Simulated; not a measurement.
# Relaxation around S on the F site in LiF

S on the F site in LiF, a crystal with space group Fm3̄m: neutral, in a supercell of 54 atoms whose total spin moment was set to 1 μB. The atoms were relaxed with PBEsol.

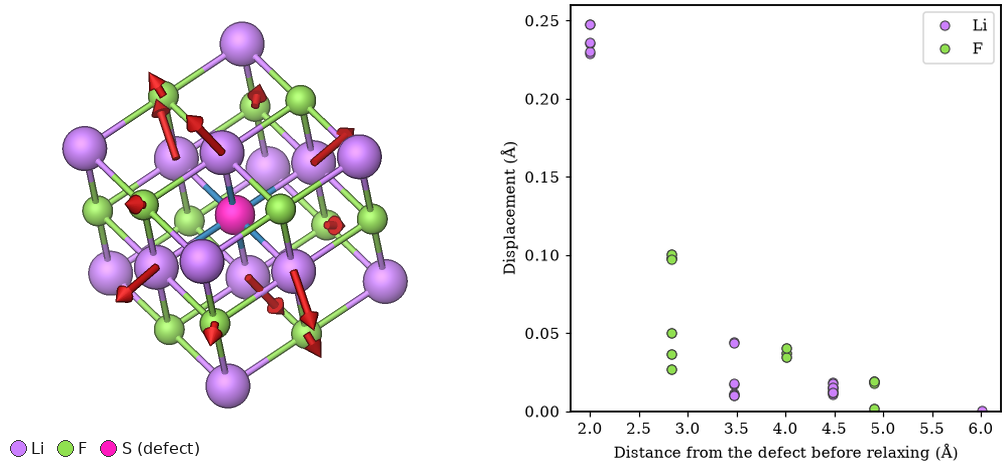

Left: the surroundings of the defect before relaxing, with arrows 6 times as long as the displacements. Right: how far each other atom moves.

The nearest neighbours of the S atom are six Li. Their distance from it grows from 2.00 to 2.22 Å on average. The largest displacement of another atom is 0.25 Å; beyond 4.2 Å, half the shortest distance between a defect and its periodic image, no atom moves by more than 0.02 Å.

The run (relaxation of atoms, PBEsol, spin-polarised, Li27SF26, 54 atoms, k-mesh 1×1×1, cutoff 420 eV) took 97 s on 4 threads of Arm Neoverse V1, shared host.
